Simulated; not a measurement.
# Heat capacity of C from its phonons

C, trigonal, space group R3̄m (No. 166), a = 2.458 Å and c = 9.810 Å. The phonons behind the curve were computed with PBEsol+D3(BJ) by linear response on a 4 × 4 × 4 mesh of wavevectors (a plane-wave cutoff of 420 eV and 12 × 12 × 12 k-points), at the computed lattice constants.

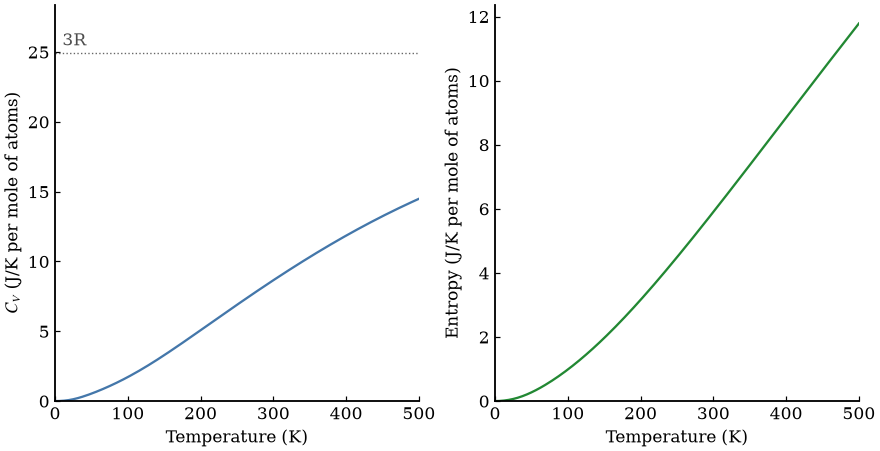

At 300 K the heat capacity is 8.7 J/K per mole of atoms, 35 % of the classical 3R = 24.9. Half of 3R is reached at 422 K. The highest phonon frequency is 1608 cm⁻¹, which corresponds to 2314 K: far below that temperature the stiffest modes are hardly excited. The vibrational entropy at 300 K is 5.9 J/K per mole of atoms. All of this is harmonic, at constant volume.

Whether C takes this structure at room conditions isn't tested here.

Cost of the run (DFPT phonons, PBEsol+D3(BJ), C, 2 atoms, k-mesh 12×12×12, cutoff 420 eV, q-mesh 4×4×4): 1.7 min of wall time on 4 threads of Arm Neoverse V1, shared host.
